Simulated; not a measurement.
**BH2O (doublet): B2PLYP, RPA-PBE over a scan of the distance O2–H4, cc-pVDZ**

Aim: run BH2O (doublet) with these functionals over a scan of the distance O2–H4, and hold them against the top wave-function level at the same points.

Program: an electronic-structure code, Gaussian basis. Level of theory: cc-pVDZ, all electrons in the functionals, frozen cores in the correlation of double hybrids and RPA. These are calculated values, not measurements.

To be run: B2PLYP, RPA-PBE, at 0.771 Å; 0.846 Å; 0.961 Å; 1.038 Å; 1.179 Å; 1.332 Å; 1.536 Å; 1.805 Å; 2.097 Å; 2.617 Å; 3.234 Å.

39 further runs of the same task are left out: 12 for a known fault of the program, 3 for a mislabelled method, 19 that didn't finish, 5 set aside as unsound or not needed.

**1. The system**

The geometry derives from a PBE0/def2-TZVP stationary point (not a proven minimum). One bond is set to the value named and the two fragments are kept rigid.

4 atoms, charge 0, spin multiplicity 2.

Atoms are counted from 1 here; the program's logs count them from 0.

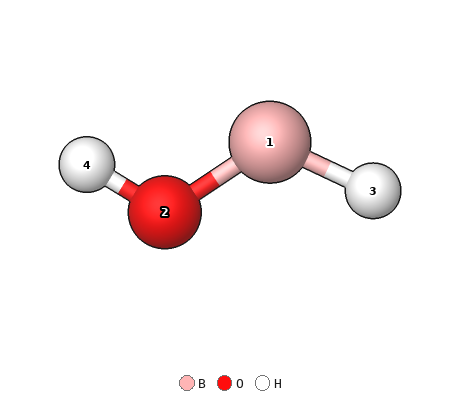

The structure; boron pink, oxygen red, hydrogen white; atoms are numbered from 1 in the order of the file.

No dispersion term is added.

The geometry shown and the zero of energy belong to the point 0.961 Å. The yardstick, UCCSDT(Q), and other wave-function levels (R restricted, U unrestricted, valence and pair active spaces) come from earlier runs.

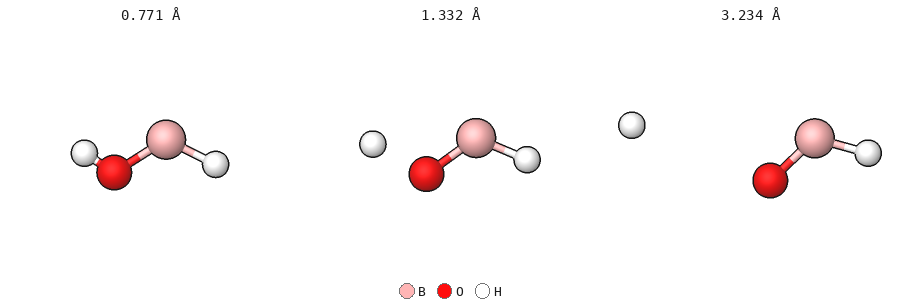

Three points of the scan; sticks are drawn by distance.

**2. B2PLYP, 0.771 Å**

Input file in.yaml:

```yaml
crystal:
  periodic: [false, false, false]
  atoms:
    - {symbol: B, position_ang: [0.000000, -0.243384, 0.737096]}
    - {symbol: O, position_ang: [0.000000, 0.155776, -0.534792]}
    - {symbol: H, position_ang: [0.000000, 0.554017, 1.634743]}
    - {symbol: H, position_ang: [0.000000, -0.416218, -1.051768]}
basis:
  gaussian: {orbitals: cc-pVDZ}
magnetization: {spin_polarized: true, initial_magnetization: 1}
hamiltonian: {xc: {name: B2PLYP}}
correlation: {electrons: outside_noble_gas}
```

The run is started by

```bash
$ dft run in.yaml --threads 1 --pin off --events-out ev --progress --plain --max-ram 2393MiB
```

Output:

```text
Functional definition: B2PLYP
  name "B2PLYP"
  cite "Grimme, J. Chem. Phys. 124, 034108 (2006) doi:10.1063/1.2148954"
  cite "Becke, Phys. Rev. A 38, 3098 (1988) doi:10.1103/PhysRevA.38.3098"
  cite "Lee, Yang & Parr, Phys. Rev. B 37, 785 (1988) doi:10.1103/PhysRevB.37.785"
  parameter a = 0.53
  parameter c = 0.27
  exchange = (1 - a)*b88_x + a*exact_x
  correlation = (1 - c)*lyp_c + c*(mp2_os + mp2_ss)
344 factors; integrals over basis functions are off by at most 1.0e-3 eV
mean field evaluation 1: about -2745.7510 eV, gradient 2.8e1 eV
mean field evaluation 2: about -2745.7512 eV, gradient 2.8e1 eV
mean field evaluation 4: about -2748.3726 eV, gradient 1.9e0 eV
mean field evaluation 8: about -2748.4028 eV, gradient 5.8e-2 eV
mean field evaluation 16: about -2748.4029 eV, gradient 6.7e-5 eV
mean field -2748.40288604 eV, -101.0019431275 hartree, gradient 3.5e-6 eV, S^2 0.752104; 0 other end points of the search recorded, 0 dependent functions left out
2 core orbitals not correlated: weight in the atoms' cores, before any rotation towards them, 1.000 or more for the frozen orbitals, at most 0.000 for the correlated occupied ones
reference -2748.40299269 eV, -101.0019470470 hartree; 6, 5 occupied and 30, 31 virtual orbitals, 344 factors
second order -8.13955363 eV of doubles, -0.00000000 eV of singles
Total energy: -2750.60067217 eV, -101.0827102783 hartree
```

Wall time 0.87 s (1 thread of Arm Neoverse V1, shared host).

From the report: ⟨S²⟩ of the determinant 0.752 (pure doublet: 0.75).

**3. B2PLYP, 0.846 Å**

Input file in.yaml:

```yaml
crystal:
  periodic: [false, false, false]
  atoms:
    - {symbol: B, position_ang: [0.000000, -0.241438, 0.738854]}
    - {symbol: O, position_ang: [0.000000, 0.157722, -0.533034]}
    - {symbol: H, position_ang: [0.000000, 0.555963, 1.636501]}
    - {symbol: H, position_ang: [0.000000, -0.469914, -1.100299]}
basis:
  gaussian: {orbitals: cc-pVDZ}
magnetization: {spin_polarized: true, initial_magnetization: 1}
hamiltonian: {xc: {name: B2PLYP}}
correlation: {electrons: outside_noble_gas}
```

Launched as before.

Output (excerpt; [...] marks lines left out):

```text
Functional definition: B2PLYP
  name "B2PLYP"
  cite "Grimme, J. Chem. Phys. 124, 034108 (2006) doi:10.1063/1.2148954"
  cite "Becke, Phys. Rev. A 38, 3098 (1988) doi:10.1103/PhysRevA.38.3098"
  cite "Lee, Yang & Parr, Phys. Rev. B 37, 785 (1988) doi:10.1103/PhysRevB.37.785"
[...]
344 factors; integrals over basis functions are off by at most 1.2e-3 eV
[...]
mean field -2749.47614935 eV, -101.0413848266 hartree, gradient 4.4e-6 eV, S^2 0.752136; 0 other end points of the search recorded, 0 dependent functions left out
2 core orbitals not correlated: weight in the atoms' cores, before any rotation towards them, 1.000 or more for the frozen orbitals, at most 0.000 for the correlated occupied ones
reference -2749.47625669 eV, -101.0413887715 hartree; 6, 5 occupied and 30, 31 virtual orbitals, 344 factors
second order -8.26638453 eV of doubles, -0.00000000 eV of singles
Total energy: -2751.70818051 eV, -101.1234104591 hartree
```

Run time: 0.87 s. Hardware: 1 thread of Arm Neoverse V1, shared host.

From the report: ⟨S²⟩ of the determinant 0.752 (pure doublet: 0.75).

**4. B2PLYP, 0.961 Å**

Input file in.yaml:

```yaml
crystal:
  periodic: [false, false, false]
  atoms:
    - {symbol: B, position_ang: [0.000000, -0.238444, 0.741561]}
    - {symbol: O, position_ang: [0.000000, 0.160716, -0.530327]}
    - {symbol: H, position_ang: [0.000000, 0.558957, 1.639208]}
    - {symbol: H, position_ang: [0.000000, -0.552553, -1.174989]}
basis:
  gaussian: {orbitals: cc-pVDZ}
magnetization: {spin_polarized: true, initial_magnetization: 1}
hamiltonian: {xc: {name: B2PLYP}}
correlation: {electrons: outside_noble_gas}
```

Launched as before.

Output (excerpt; [...] marks lines left out):

```text
Functional definition: B2PLYP
  name "B2PLYP"
  cite "Grimme, J. Chem. Phys. 124, 034108 (2006) doi:10.1063/1.2148954"
  cite "Becke, Phys. Rev. A 38, 3098 (1988) doi:10.1103/PhysRevA.38.3098"
  cite "Lee, Yang & Parr, Phys. Rev. B 37, 785 (1988) doi:10.1103/PhysRevB.37.785"
[...]
346 factors; integrals over basis functions are off by at most 1.4e-3 eV
[...]
mean field -2749.92050518 eV, -101.0577146023 hartree, gradient 1.3e-6 eV, S^2 0.752173; 0 other end points of the search recorded, 0 dependent functions left out
2 core orbitals not correlated: weight in the atoms' cores, before any rotation towards them, 1.000 or more for the frozen orbitals, at most 0.000 for the correlated occupied ones
reference -2749.92061288 eV, -101.0577185602 hartree; 6, 5 occupied and 30, 31 virtual orbitals, 346 factors
second order -8.46658205 eV of doubles, -0.00000000 eV of singles
Total energy: -2752.20659003 eV, -101.1417266711 hartree
```

It took 0.88 s on 1 thread of Arm Neoverse V1, shared host.

From the report: ⟨S²⟩ of the determinant 0.752 (pure doublet: 0.75).

**5. B2PLYP, 1.038 Å**

Input file in.yaml:

```yaml
crystal:
  periodic: [false, false, false]
  atoms:
    - {symbol: B, position_ang: [0.000000, -0.236458, 0.743356]}
    - {symbol: O, position_ang: [0.000000, 0.162702, -0.528532]}
    - {symbol: H, position_ang: [0.000000, 0.560943, 1.641003]}
    - {symbol: H, position_ang: [0.000000, -0.607375, -1.224538]}
basis:
  gaussian: {orbitals: cc-pVDZ}
magnetization: {spin_polarized: true, initial_magnetization: 1}
hamiltonian: {xc: {name: B2PLYP}}
correlation: {electrons: outside_noble_gas}
```

Launched as before.

Output (excerpt; [...] marks lines left out):

```text
Functional definition: B2PLYP
  name "B2PLYP"
  cite "Grimme, J. Chem. Phys. 124, 034108 (2006) doi:10.1063/1.2148954"
  cite "Becke, Phys. Rev. A 38, 3098 (1988) doi:10.1103/PhysRevA.38.3098"
  cite "Lee, Yang & Parr, Phys. Rev. B 37, 785 (1988) doi:10.1103/PhysRevB.37.785"
[...]
346 factors; integrals over basis functions are off by at most 1.6e-3 eV
[...]
mean field -2749.77218009 eV, -101.0522637557 hartree, gradient 7.8e-7 eV, S^2 0.752184; 0 other end points of the search recorded, 0 dependent functions left out
2 core orbitals not correlated: weight in the atoms' cores, before any rotation towards them, 1.000 or more for the frozen orbitals, at most 0.000 for the correlated occupied ones
reference -2749.77228973 eV, -101.0522677851 hartree; 6, 5 occupied and 30, 31 virtual orbitals, 346 factors
second order -8.60396362 eV of doubles, -0.00000000 eV of singles
Total energy: -2752.09535991 eV, -101.1376390395 hartree
```

It took 0.88 s on 1 thread of Arm Neoverse V1, shared host.

From the report: ⟨S²⟩ of the determinant 0.752 (pure doublet: 0.75).

From 0.961 Å: +10.7 kJ/mol.

**6. B2PLYP, 1.179 Å**

Input file in.yaml:

```yaml
crystal:
  periodic: [false, false, false]
  atoms:
    - {symbol: B, position_ang: [0.000000, -0.232800, 0.746662]}
    - {symbol: O, position_ang: [0.000000, 0.166360, -0.525226]}
    - {symbol: H, position_ang: [0.000000, 0.564601, 1.644309]}
    - {symbol: H, position_ang: [0.000000, -0.708323, -1.315777]}
basis:
  gaussian: {orbitals: cc-pVDZ}
magnetization: {spin_polarized: true, initial_magnetization: 1}
hamiltonian: {xc: {name: B2PLYP}}
correlation: {electrons: outside_noble_gas}
```

The command is unchanged.

Output (excerpt; [...] marks lines left out):

```text
Functional definition: B2PLYP
  name "B2PLYP"
  cite "Grimme, J. Chem. Phys. 124, 034108 (2006) doi:10.1063/1.2148954"
  cite "Becke, Phys. Rev. A 38, 3098 (1988) doi:10.1103/PhysRevA.38.3098"
  cite "Lee, Yang & Parr, Phys. Rev. B 37, 785 (1988) doi:10.1103/PhysRevB.37.785"
[...]
347 factors; integrals over basis functions are off by at most 1.2e-3 eV
[...]
mean field -2749.08441809 eV, -101.0269889686 hartree, gradient 3.2e-6 eV, S^2 0.752389; 0 other end points of the search recorded, 0 dependent functions left out
2 core orbitals not correlated: weight in the atoms' cores, before any rotation towards them, 1.000 or more for the frozen orbitals, at most 0.000 for the correlated occupied ones
reference -2749.08453324 eV, -101.0269932001 hartree; 6, 5 occupied and 30, 31 virtual orbitals, 347 factors
second order -8.87026825 eV of doubles, -0.00000000 eV of singles
Total energy: -2751.47950567 eV, -101.1150068134 hartree
```

Wall time 0.87 s (1 thread of Arm Neoverse V1, shared host).

From the report: ⟨S²⟩ of the determinant 0.752 (pure doublet: 0.75).

From 0.961 Å: +70.2 kJ/mol.

**7. B2PLYP, 1.332 Å**

Input file in.yaml:

```yaml
crystal:
  periodic: [false, false, false]
  atoms:
    - {symbol: B, position_ang: [0.000000, -0.228831, 0.750249]}
    - {symbol: O, position_ang: [0.000000, 0.170329, -0.521639]}
    - {symbol: H, position_ang: [0.000000, 0.568570, 1.647896]}
    - {symbol: H, position_ang: [0.000000, -0.817863, -1.414780]}
basis:
  gaussian: {orbitals: cc-pVDZ}
magnetization: {spin_polarized: true, initial_magnetization: 1}
hamiltonian: {xc: {name: B2PLYP}}
correlation: {electrons: outside_noble_gas}
```

Launched as before.

Output (excerpt; [...] marks lines left out):

```text
Functional definition: B2PLYP
  name "B2PLYP"
  cite "Grimme, J. Chem. Phys. 124, 034108 (2006) doi:10.1063/1.2148954"
  cite "Becke, Phys. Rev. A 38, 3098 (1988) doi:10.1103/PhysRevA.38.3098"
  cite "Lee, Yang & Parr, Phys. Rev. B 37, 785 (1988) doi:10.1103/PhysRevB.37.785"
[...]
348 factors; integrals over basis functions are off by at most 1.4e-3 eV
[...]
mean field -2748.15445673 eV, -100.9928135187 hartree, gradient 6.8e-6 eV, S^2 0.764419; 0 other end points of the search recorded, 0 dependent functions left out
2 core orbitals not correlated: weight in the atoms' cores, before any rotation towards them, 1.000 or more for the frozen orbitals, at most 0.000 for the correlated occupied ones
reference -2748.15456964 eV, -100.9928176682 hartree; 6, 5 occupied and 30, 31 virtual orbitals, 348 factors
second order -9.17561185 eV of doubles, -0.00000000 eV of singles
Total energy: -2750.63198484 eV, -101.0838609975 hartree
```

Run time: 0.93 s. Hardware: 1 thread of Arm Neoverse V1, shared host.

From the report: ⟨S²⟩ of the determinant 0.764 (pure doublet: 0.75).

From 0.961 Å: +151.9 kJ/mol.

**8. B2PLYP, 1.536 Å**

Input file in.yaml:

```yaml
crystal:
  periodic: [false, false, false]
  atoms:
    - {symbol: B, position_ang: [0.000000, -0.223539, 0.755032]}
    - {symbol: O, position_ang: [0.000000, 0.175621, -0.516856]}
    - {symbol: H, position_ang: [0.000000, 0.573862, 1.652679]}
    - {symbol: H, position_ang: [0.000000, -0.963916, -1.546784]}
basis:
  gaussian: {orbitals: cc-pVDZ}
magnetization: {spin_polarized: true, initial_magnetization: 1}
hamiltonian: {xc: {name: B2PLYP}}
correlation: {electrons: outside_noble_gas}
```

The command is unchanged.

Output (excerpt; [...] marks lines left out):

```text
Functional definition: B2PLYP
  name "B2PLYP"
  cite "Grimme, J. Chem. Phys. 124, 034108 (2006) doi:10.1063/1.2148954"
  cite "Becke, Phys. Rev. A 38, 3098 (1988) doi:10.1103/PhysRevA.38.3098"
  cite "Lee, Yang & Parr, Phys. Rev. B 37, 785 (1988) doi:10.1103/PhysRevB.37.785"
[...]
345 factors; integrals over basis functions are off by at most 1.1e-3 eV
[...]
mean field -2747.33392164 eV, -100.9626594105 hartree, gradient 4.5e-6 eV, S^2 0.917189; 0 other end points of the search recorded, 0 dependent functions left out
2 core orbitals not correlated: weight in the atoms' cores, before any rotation towards them, 1.000 or more for the frozen orbitals, at most 0.000 for the correlated occupied ones
reference -2747.33404655 eV, -100.9626640006 hartree; 6, 5 occupied and 30, 31 virtual orbitals, 345 factors
second order -9.25874174 eV of doubles, -0.00000000 eV of singles
Total energy: -2749.83390681 eV, -101.0545321711 hartree
```

Run time: 0.97 s. Hardware: 1 thread of Arm Neoverse V1, shared host.

From the report: ⟨S²⟩ of the determinant 0.917 (pure doublet: 0.75).

From 0.961 Å: +228.9 kJ/mol.

**9. B2PLYP, 1.805 Å**

Input file in.yaml:

```yaml
crystal:
  periodic: [false, false, false]
  atoms:
    - {symbol: B, position_ang: [0.000000, -0.216561, 0.761339]}
    - {symbol: O, position_ang: [0.000000, 0.182599, -0.510549]}
    - {symbol: H, position_ang: [0.000000, 0.580840, 1.658986]}
    - {symbol: H, position_ang: [0.000000, -1.156505, -1.720849]}
basis:
  gaussian: {orbitals: cc-pVDZ}
magnetization: {spin_polarized: true, initial_magnetization: 1}
hamiltonian: {xc: {name: B2PLYP}}
correlation: {electrons: outside_noble_gas}
```

The command is unchanged.

Output (excerpt; [...] marks lines left out):

```text
Functional definition: B2PLYP
  name "B2PLYP"
  cite "Grimme, J. Chem. Phys. 124, 034108 (2006) doi:10.1063/1.2148954"
  cite "Becke, Phys. Rev. A 38, 3098 (1988) doi:10.1103/PhysRevA.38.3098"
  cite "Lee, Yang & Parr, Phys. Rev. B 37, 785 (1988) doi:10.1103/PhysRevB.37.785"
[...]
345 factors; integrals over basis functions are off by at most 1.1e-3 eV
[...]
mean field -2747.18656180 eV, -100.9572440364 hartree, gradient 1.3e-6 eV, S^2 0.890155; 2 other end points of the search recorded, 0 dependent functions left out
2 core orbitals not correlated: weight in the atoms' cores, before any rotation towards them, 1.000 or more for the frozen orbitals, at most 0.000 for the correlated occupied ones
reference -2747.18669189 eV, -100.9572488168 hartree; 6, 5 occupied and 30, 31 virtual orbitals, 345 factors
second order -9.85156548 eV of doubles, -0.00000000 eV of singles
Total energy: -2749.84661457 eV, -101.0549991723 hartree
```

It took 1.3 s on 1 thread of Arm Neoverse V1, shared host.

From the report: ⟨S²⟩ of the determinant 0.890 (pure doublet: 0.75).

From 0.961 Å: +227.7 kJ/mol.

**10. B2PLYP, 2.097 Å**

Input file in.yaml:

```yaml
crystal:
  periodic: [false, false, false]
  atoms:
    - {symbol: B, position_ang: [0.000000, -0.208986, 0.768185]}
    - {symbol: O, position_ang: [0.000000, 0.190174, -0.503703]}
    - {symbol: H, position_ang: [0.000000, 0.588415, 1.665832]}
    - {symbol: H, position_ang: [0.000000, -1.365561, -1.909797]}
basis:
  gaussian: {orbitals: cc-pVDZ}
magnetization: {spin_polarized: true, initial_magnetization: 1}
hamiltonian: {xc: {name: B2PLYP}}
correlation: {electrons: outside_noble_gas}
```

The command is unchanged.

Output (excerpt; [...] marks lines left out):

```text
Functional definition: B2PLYP
  name "B2PLYP"
  cite "Grimme, J. Chem. Phys. 124, 034108 (2006) doi:10.1063/1.2148954"
  cite "Becke, Phys. Rev. A 38, 3098 (1988) doi:10.1103/PhysRevA.38.3098"
  cite "Lee, Yang & Parr, Phys. Rev. B 37, 785 (1988) doi:10.1103/PhysRevB.37.785"
[...]
345 factors; integrals over basis functions are off by at most 1.1e-3 eV
[...]
mean field -2747.29159179 eV, -100.9611038170 hartree, gradient 2.9e-6 eV, S^2 0.768258; 4 other end points of the search recorded, 0 dependent functions left out
2 core orbitals not correlated: weight in the atoms' cores, before any rotation towards them, 1.000 or more for the frozen orbitals, at most 0.000 for the correlated occupied ones
reference -2747.29172486 eV, -100.9611087076 hartree; 6, 5 occupied and 30, 31 virtual orbitals, 345 factors
second order -10.37950097 eV of doubles, -0.00000000 eV of singles
Total energy: -2750.09419013 eV, -101.0640974064 hartree
```

It took 2.6 s on 1 thread of Arm Neoverse V1, shared host.

From the report: ⟨S²⟩ of the determinant 0.768 (pure doublet: 0.75).

From 0.961 Å: +203.8 kJ/mol.

**11. B2PLYP, 2.617 Å**

Input file in.yaml:

```yaml
crystal:
  periodic: [false, false, false]
  atoms:
    - {symbol: B, position_ang: [0.000000, -0.195497, 0.780377]}
    - {symbol: O, position_ang: [0.000000, 0.203663, -0.491511]}
    - {symbol: H, position_ang: [0.000000, 0.601904, 1.678024]}
    - {symbol: H, position_ang: [0.000000, -1.737852, -2.246278]}
basis:
  gaussian: {orbitals: cc-pVDZ}
magnetization: {spin_polarized: true, initial_magnetization: 1}
hamiltonian: {xc: {name: B2PLYP}}
correlation: {electrons: outside_noble_gas}
```

Launched as before.

Output (excerpt; [...] marks lines left out):

```text
Functional definition: B2PLYP
  name "B2PLYP"
  cite "Grimme, J. Chem. Phys. 124, 034108 (2006) doi:10.1063/1.2148954"
  cite "Becke, Phys. Rev. A 38, 3098 (1988) doi:10.1103/PhysRevA.38.3098"
  cite "Lee, Yang & Parr, Phys. Rev. B 37, 785 (1988) doi:10.1103/PhysRevB.37.785"
[...]
346 factors; integrals over basis functions are off by at most 1.1e-3 eV
[...]
mean field -2747.38738529 eV, -100.9646241634 hartree, gradient 6.7e-6 eV, S^2 0.751191; 4 other end points of the search recorded, 0 dependent functions left out
2 core orbitals not correlated: weight in the atoms' cores, before any rotation towards them, 1.000 or more for the frozen orbitals, at most 0.000 for the correlated occupied ones
reference -2747.38752124 eV, -100.9646291593 hartree; 6, 5 occupied and 30, 31 virtual orbitals, 346 factors
second order -10.40183651 eV of doubles, -0.00000000 eV of singles
Total energy: -2750.19601709 eV, -101.0678394784 hartree
```

It took 2.5 s on 1 thread of Arm Neoverse V1, shared host.

From the report: ⟨S²⟩ of the determinant 0.751 (pure doublet: 0.75).

From 0.961 Å: +194.0 kJ/mol.

**12. B2PLYP, 3.234 Å**

Input file in.yaml:

```yaml
crystal:
  periodic: [false, false, false]
  atoms:
    - {symbol: B, position_ang: [0.000000, -0.179492, 0.794843]}
    - {symbol: O, position_ang: [0.000000, 0.219668, -0.477045]}
    - {symbol: H, position_ang: [0.000000, 0.617909, 1.692490]}
    - {symbol: H, position_ang: [0.000000, -2.179590, -2.645527]}
basis:
  gaussian: {orbitals: cc-pVDZ}
magnetization: {spin_polarized: true, initial_magnetization: 1}
hamiltonian: {xc: {name: B2PLYP}}
correlation: {electrons: outside_noble_gas}
```

Launched as before.

Output (excerpt; [...] marks lines left out):

```text
Functional definition: B2PLYP
  name "B2PLYP"
  cite "Grimme, J. Chem. Phys. 124, 034108 (2006) doi:10.1063/1.2148954"
  cite "Becke, Phys. Rev. A 38, 3098 (1988) doi:10.1103/PhysRevA.38.3098"
  cite "Lee, Yang & Parr, Phys. Rev. B 37, 785 (1988) doi:10.1103/PhysRevB.37.785"
[...]
345 factors; integrals over basis functions are off by at most 1.1e-3 eV
[...]
mean field -2747.40125086 eV, -100.9651337136 hartree, gradient 4.3e-6 eV, S^2 0.750408; 5 other end points of the search recorded, 0 dependent functions left out
2 core orbitals not correlated: weight in the atoms' cores, before any rotation towards them, 1.000 or more for the frozen orbitals, at most 0.000 for the correlated occupied ones
reference -2747.40139187 eV, -100.9651388955 hartree; 6, 5 occupied and 30, 31 virtual orbitals, 345 factors
second order -10.39370442 eV of doubles, -0.00000000 eV of singles
Total energy: -2750.20769206 eV, -101.0682685254 hartree
```

It took 2.8 s on 1 thread of Arm Neoverse V1, shared host.

From the report: ⟨S²⟩ of the determinant 0.750 (pure doublet: 0.75).

From 0.961 Å: +192.9 kJ/mol.

**13. RPA-PBE, 0.771 Å**

Input file in.yaml:

```yaml
crystal:
  periodic: [false, false, false]
  atoms:
    - {symbol: B, position_ang: [0.000000, -0.243384, 0.737096]}
    - {symbol: O, position_ang: [0.000000, 0.155776, -0.534792]}
    - {symbol: H, position_ang: [0.000000, 0.554017, 1.634743]}
    - {symbol: H, position_ang: [0.000000, -0.416218, -1.051768]}
basis:
  gaussian: {orbitals: cc-pVDZ}
magnetization: {spin_polarized: true, initial_magnetization: 1}
hamiltonian: {xc: {name: PBE}}
correlation: {method: rpa, electrons: outside_noble_gas}
```

Same command.

Output (excerpt; [...] marks lines left out):

```text
Functional definition: PBE
  name "PBE"
  cite "Perdew, Burke & Ernzerhof, Phys. Rev. Lett. 77, 3865 (1996) doi:10.1103/PhysRevLett.77.3865"
  parent pbe
[...]
344 factors; integrals over basis functions are off by at most 1.0e-3 eV
[...]
mean field -2749.66094880 eV, -101.0481760813 hartree, gradient 4.2e-6 eV, S^2 0.751847; 0 other end points of the search recorded, 0 dependent functions left out
2 core orbitals not correlated: weight in the atoms' cores, before any rotation towards them, 1.000 or more for the frozen orbitals, at most 0.000 for the correlated occupied ones
reference -2738.19080964 eV, -100.6266562418 hartree; 6, 5 occupied and 30, 31 virtual orbitals, 344 factors
Total energy: -2749.22744330 eV, -101.0322450478 hartree
```

Wall time 0.84 s (1 thread of Arm Neoverse V1, shared host).

From the report: ⟨S²⟩ of the determinant 0.752 (pure doublet: 0.75).

(Continued in part 2 of 2.)
